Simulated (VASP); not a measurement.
# The crystal structure of Ce

Ce, cubic, space group Fm3̄m (No. 225), with a = 4.722 Å. Cell and atoms were relaxed with PBE in VASP.

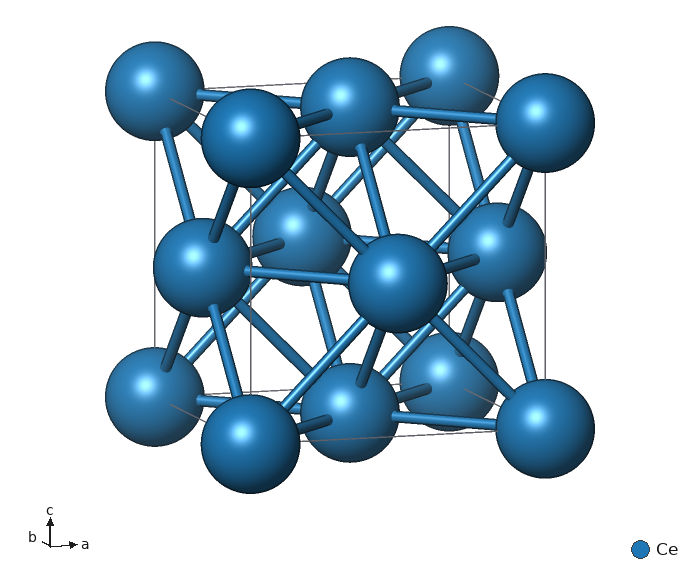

The frame is the conventional cell.

Around each Ce lie twelve Ce, at the corners of a regular cuboctahedron, 3.34 Å away.

The conventional cell holds 4 formula units in 105.3 Å³, which makes a density of 8.84 g/cm³.

Run time: 3.4 min on 4 MPI ranks of Intel Xeon Platinum 8259CL at 2.50GHz (Skylake/Cascade Lake), shared host (VASP, cell relaxation, PBE, spin-polarised, Ce, 1 atom, k-mesh 16×16×16, cutoff 520 eV).
